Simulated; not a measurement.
# LuCr2Si2: exchange against strain, a fit and a prediction

How does one exchange coupling of LuCr2Si2 follow strain? One row of the series is withheld as a test of the fit.

Calculated with an electronic-structure code; PBEsol; plane-wave spin-polarised DFT, collinear, PAW, exchange couplings from one run's states; PAW set soft_1.

In doubt: couplings from runs with rigid moments are approximate, which bears on exchange couplings and what follows from them.

## Step 1: Set-up

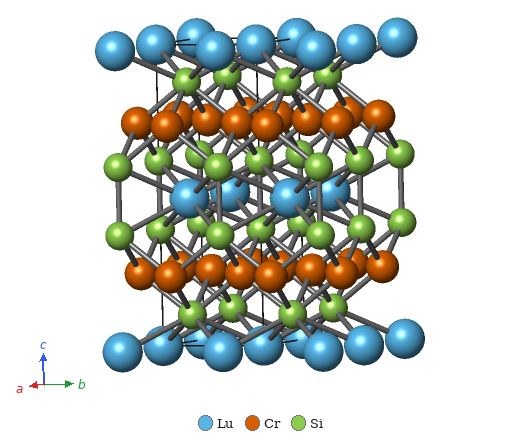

The starting structure, seen slightly off an axis (lutetium blue, chromium orange, silicon green). 2×2×1 cells are drawn. This picture shows the conventional cell, with its axes. Some periodic images of atoms are drawn too.

## Step 2: The reference run

input.yaml reads:

```yaml
crystal:
  lattice:
    - [-1.90475, 1.90475, 5.304773]
    - [1.90475, -1.90475, 5.304773]
    - [1.90475, 1.90475, -5.304773]
  atoms:
    - { symbol: Lu, position: [0.0, 0.0, 0.0] }
    - { symbol: Cr, position: [0.75, 0.25, 0.5], spin: 1.5 }
    - { symbol: Cr, position: [0.25, 0.75, 0.5], spin: -1.5 }
    - { symbol: Si, position: [0.613472, 0.613472, 0.0] }
    - { symbol: Si, position: [0.386528, 0.386528, 0.0] }
magnetization:
  spin_polarized: true
kpoints:
  mp_grid: { grid: [14, 14, 14] }
  band_path:
    path:
      - [0.0, 0.0, 0.0]
      - [0.0, 0.0, 0.5]
      - [0.25, 0.25, 0.25]
      - [0.0, 0.5, 0.0]
      - [0.0, 0.0, 0.0]
      - [0.5, 0.5, -0.5]
      - [0.2822316371, 0.7177683629, -0.2822316371]
    npoints: 11
hamiltonian:
  xc: pbesol
  pseudopotentials: { kind: paw, paw: { folder: soft_1 }, xc_functional: pbe }
scf:
  occupations: { method: fermi_dirac, width: 0.1 }
  lower_state_search: "off"
output:
  write_bands: true
  eigenstates:
    nscf_kmesh: { grid: [14, 14, 14] }
    top_band: c62
    exchange_couplings: { magnetic: [{ species: Cr }] }
checkpoint:
  read: ground.run
```

Command:

```bash
$ dft run input.yaml --threads 4 --pin off --max-ram 8192MiB --backend cpu --events-out ev --progress --plain --runs-dir out
```

Numbers of over 12 decimals in the logs are rounded to 6 here.

The program printed:

```text
[...]
k-point 0 ↑: bands = [... 27 lower, 13.7723, 13.7723, 14.0645, 14.8416, 15.2571, 15.2571, 16.0786, 17.0156, ... 4 higher]
  k-point 1 ↑: bands = [... 27 lower, 13.6453, 13.8038, 14.1001, 14.9206, 15.1954, 15.2455, 16.0118, 16.4650, ... 4 higher]
  k-point 2 ↑: bands = [... 27 lower, 13.6224, 13.8294, 14.2079, 14.9532, 15.0030, 15.0369, 15.8473, 15.8569, ... 4 higher]
  k-point 243 ↓: bands = [... 27 lower, 13.4556, 13.4556, 13.5769, 15.6429, 15.6429, 15.9999, 16.6361, 17.0324, ... 4 higher]
[key lines of the parts left out:]
SCF converged after 3 iterations
Magnetization: -0.0000 μB (30.5000 up, 30.5000 down)
Free energy (F): -22555.907256 eV
Fermi energy:    14.531818 eV
```

Elapsed: 4.5 min, on 4 threads of Arm Neoverse V2, shared host; peak memory 2.1 GiB.

No rotation is typed; constrained moments failed or did not fit here, and the run fell back to rigid ones.

The state is antiferromagnetic, the couplings are taken by the formula for rigid moments, and E = −Σ J_ij e_i·e_j over ordered pairs of unit vectors. The series follows the Cr–Cr pairs at 2.69 Å that are the strongest in this run. The other runs scale the cell and the atoms with it by 1 + ε, without relaxing, and converge the same order anew.

## Step 3: The series

| strain ε (%) | J (meV) | mean-field temperature (K) | largest moment (μB) | cheapest rotation on the mesh | gap |
| --- | --- | --- | --- | --- | --- |
| -4 | -6.171 | 435 | 0.90 | not negative | none |
| -2 | ? | ? | ? | ? | ? |
| -1 | -14.7 | 838 | 1.39 | not negative | none |
| 0 | -17.9 | 973 | 1.55 | not negative | none |
| +1 | -20.98 | 1094 | 1.70 | not negative | none |
| +2 | -23.83 | 1198 | 1.85 | not negative | none |
| +4 | -28.57 | 1354 | 2.14 | not negative | none |

The cheapest rotation is the lowest energy of a small turn of the moments; a negative one marks a state that is not the lowest by its couplings. Wanted: J at strain ε = -2 %.

## Step 4: The fit

J is a net of several terms, and no law is assured; as a first guess try a power of the distance, |J| ∝ d^(−n), a straight line of ln|J| against ln(1 + ε): ln|J| = a + b ln(1 + ε), with n = −b.

| x = ln(1 + ε) | y = ln\|J\| | x − x̄ | y − ȳ | fit |
| --- | --- | --- | --- | --- |
| -0.04082 | 1.820 | -0.0438 | -1.01 | 1.982 |
| -0.01005 | 2.688 | -0.0131 | -0.139 | 2.575 |
| 0 | 2.885 | -0.00302 | 0.0582 | 2.768 |
| 0.009950 | 3.044 | 0.00693 | 0.217 | 2.960 |
| 0.01980 | 3.171 | 0.0168 | 0.344 | 3.150 |
| 0.03922 | 3.352 | 0.0362 | 0.526 | 3.524 |

With x̄ = 0.003017 and ȳ = 2.827, least squares gives b = Σ(x − x̄)(y − ȳ)/Σ(x − x̄)² = 19.26 and a = ȳ − b x̄ = 2.768. At x = -0.02020 the line gives y = 2.379, so J = -10.8 meV.

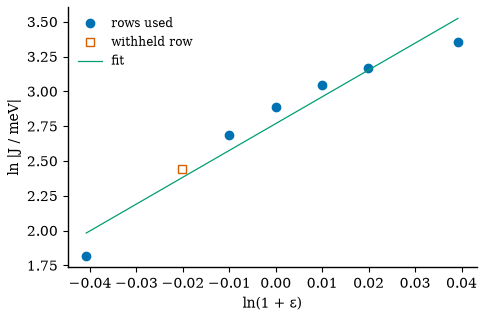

The straight-line fit, with the withheld run beside it.

## Step 5: Outcome

* J predicted by the fit: -10.8 meV
* J of the withheld run: -11.5 meV
* mean-field temperature of the withheld run: 696 K
* largest moment of the withheld run: 1.22 μB
* its cheapest rotation and gap: not negative, none

In words: The fit predicts -10.8 meV, and the withheld run gave -11.5 meV: a miss of 6.4 %. The line holds the rows used within 19 % of J, so the simple law is only rough over this range. No exponent is read from so poor a fit.

Caveats: Computed site moments are counted inside spheres whose size follows the cell. Couplings at rigid moments can miss size and sign. Atoms were strained with the cell and not relaxed. Temperatures are mean-field values for classical spins, which lie above the model's own transition. Against total energies, these couplings put the other orders at 177 meV («ferro ++», self-consistent 79) and 133 meV («antiferro q=(0,1/2,0) +−+−», self-consistent 86) a magnetic atom above «antiferro +−» (free energies at a smearing of 0.1 eV; pairs out to 11.4 Å, the last 1 Å of which moves the sums by up to 0.70 meV; q in fractions of the reciprocal vectors of the smallest cell). Against total energies, removing the moments altogether costs 91 meV a magnetic atom in free energy at this smearing and 118 meV at zero width, no more than the order of the 126 meV that disordering costs in the model, so a model of fixed moments is doubtful. The cell is a computed entry of a database, at its computed volume; whether it is the phase that this substance takes at low temperature was not checked, so the results belong to this structure alone. The program's own search for lower states was off in the run that this rests on.

[Logs and program files are shortened in this print: banners, set-up blocks, solver, clock and traceback lines can be left out without a mark of their own.]

[Logs are printed without paths, hosts, clocks, repeated set-up lines and the standing remarks that a program may print on its own settings, such as how far it seeks lower states.]

[Hosts, paths, dates, database ids (printed as entryN), source tags and the programs' standing remarks are cut or masked in the printed files.]

[Where a cell is said to come from a database of computed structures, the database is the Materials Project.]
